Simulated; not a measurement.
## Single-point calculation, with input and output: C2H3FNSi

C2H3FNSi, multiplicity 2, computed with UKS PBE-D4/def2-TZVPP.

The geometry comes from this level: PBE0-D4/def2-TZVP. Figures and captions count atoms from 1; the log counts them from 0 in places.

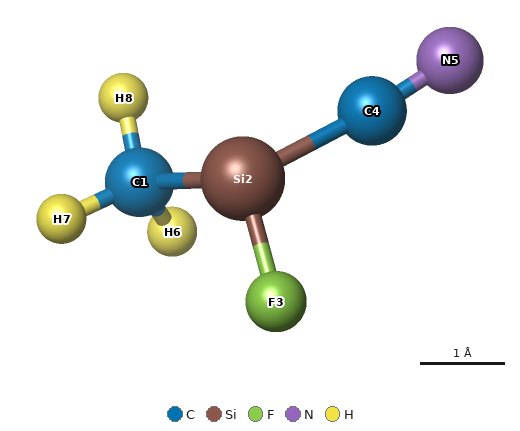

**Figure 1.** The input geometry (ball-and-stick view, seen at a tilt; atoms are numbered from 1 in the order of the input).

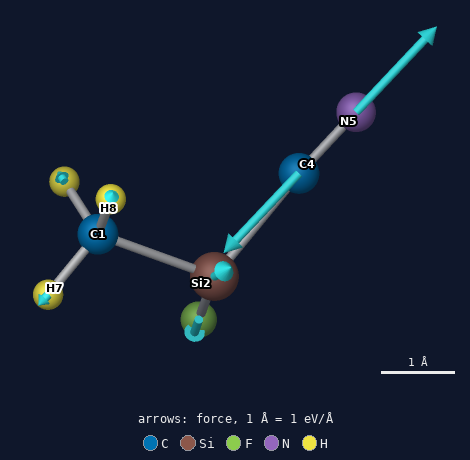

**Figure 2.** Forces on the atoms as teal arrows (ball-and-stick view, seen at a tilt; atoms are numbered from 1 in the order of the input); the smallest are left out. The largest act on N5 (1.63 eV/Å); C4 (1.52 eV/Å); F3 (0.68 eV/Å); Si2 (0.56 eV/Å). The geometry is not a stationary point of this energy.

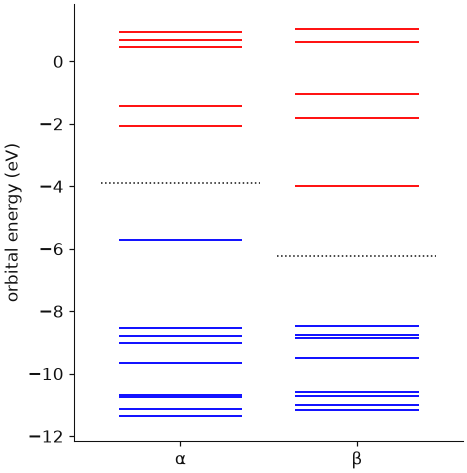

**Figure 3.** Orbital energies near the frontier for α and β spins; the dotted line parts filled from empty levels, and levels within 0.02 eV of each other stand side by side. α: highest filled −5.73 eV, lowest empty −2.06 eV, 3.67 eV apart; β: highest filled −8.46 eV, lowest empty −4.00 eV, 4.46 eV apart.

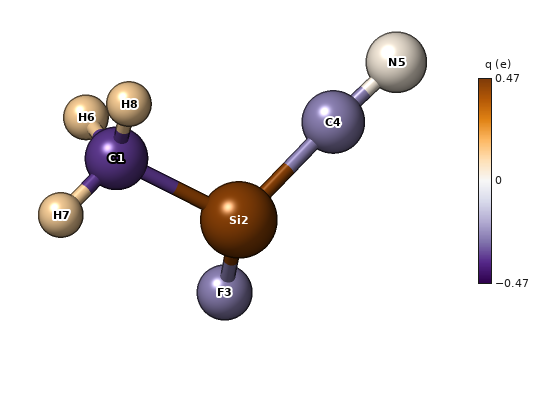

**Figure 4.** Mulliken charges, as the colour of each atom (ball-and-stick view, seen at a tilt; atoms are numbered from 1 in the order of the input; Mulliken charges depend strongly on the basis). By element: C −0.35 to −0.25, Si +0.45, F −0.25, N +0.04 and H +0.12 to +0.13 e.

These pictures come from the run below.

### The input
```yaml
crystal:
  periodic: [false, false, false]
  atoms:
    - {symbol: C, position_ang: [-0.720071, -0.694714, 0.614586]}
    - {symbol: Si, position_ang: [0.648158, 0.537442, 0.407396]}
    - {symbol: F, position_ang: [2.073131, -0.168594, 0.549192]}
    - {symbol: C, position_ang: [0.585762, 1.270804, -1.285939]}
    - {symbol: N, position_ang: [0.501086, 1.829683, -2.291991]}
    - {symbol: H, position_ang: [-0.589714, -1.510998, -0.101938]}
    - {symbol: H, position_ang: [-0.723730, -1.107282, 1.624658]}
    - {symbol: H, position_ang: [-1.682420, -0.213441, 0.428135]}
basis:
  gaussian: {orbitals: def2-TZVPP}
magnetization: {spin_polarized: true, initial_magnetization: 1}
hamiltonian: {xc: pbe, dispersion: d4}
output: {forces: true, orbitals: {seedname: orbitals}}
```

Launched with:
```bash
dft run in.yaml --threads 4 --pin off --events-out ev --progress --plain --max-ram 10444MiB
```

### The program's output
```
Functional definition: PBE
  name "PBE"
  cite "Perdew, Burke & Ernzerhof, Phys. Rev. Lett. 77, 3865 (1996) doi:10.1103/PhysRevLett.77.3865"
  parent pbe
  parameter kappa = 0.804
  parameter beta = 0.06672455060314922
  exchange = pbe_x(kappa = kappa, mu = beta*pi^2/3)
  correlation = pbe_c(beta = beta)
1136 factors; their error is unknown
mean field evaluation 1: about -14183.3417 eV, gradient 6.1e1 eV
mean field evaluation 2: about -14100.6387 eV, gradient 1.3e2 eV
mean field evaluation 4: about -14199.0611 eV, gradient 1.0e1 eV
mean field evaluation 8: about -14199.4780 eV, gradient 1.6e-1 eV
mean field evaluation 16: about -14199.4509 eV, gradient 3.4e-3 eV
mean field -14199.45088207 eV, -521.8201951825 hartree, gradient 8.6e-5 eV, S^2 0.751944; 0 other end points of the search recorded, 0 dependent functions left out
the calculation of the forces begins
reference -14199.45091973 eV, -521.8201965666 hartree; 23, 22 occupied and 185, 186 virtual orbitals, 1136 factors
Total energy: -14199.61483804 eV, -521.8262204534 hartree
Atom 0 at    -0.720071    -0.694714     0.614586 Å, force    -0.020170    -0.007645     0.024060 eV/Å
Atom 1 at     0.648158     0.537442     0.407396 Å, force    -0.399983     0.394892    -0.029893 eV/Å
Atom 2 at     2.073131    -0.168594     0.549192 Å, force     0.607905    -0.293239     0.082859 eV/Å
Atom 3 at     0.585762     1.270804    -1.285939 Å, force     0.100030    -0.737744     1.320078 eV/Å
Atom 4 at     0.501086     1.829683    -2.291991 Å, force    -0.116925     0.794865    -1.417047 eV/Å
Atom 5 at    -0.589714    -1.510998    -0.101938 Å, force     0.025237    -0.156598    -0.137840 eV/Å
Atom 6 at    -0.723730    -1.107282     1.624658 Å, force    -0.012624    -0.081456     0.189986 eV/Å
Atom 7 at    -1.682420    -0.213441     0.428135 Å, force    -0.183470     0.086925    -0.032204 eV/Å
Dipole moment:    -0.338498    -0.387395     0.602576 e Å
```

### Results in brief

```json
{"quantity": "outcome", "value": "converged"}
{"quantity": "total energy", "value": "−14199.6148 eV"}
{"quantity": "mean-field energy", "value": "−14199.4509 eV"}
{"quantity": "dispersion energy", "value": "−0.1639 eV"}
{"quantity": "⟨S²⟩", "value": "0.752"}
{"quantity": "SCF solution under orbital rotations", "value": "stable"}
{"quantity": "HOMO (either spin)", "value": "−5.73 eV"}
{"quantity": "LUMO (either spin)", "value": "−4.00 eV"}
{"quantity": "largest force (length of the vector)", "value": "1.629 eV/Å"}
{"quantity": "dipole moment", "value": "3.81 D"}
{"quantity": "hardware", "value": "4 threads of Intel Xeon @ 2.80GHz, 23 GiB of memory available, shared host"}
{"quantity": "wall time", "value": "2 s (CPU time 7 s)"}
{"quantity": "peak memory", "value": "0.3 GiB"}
```
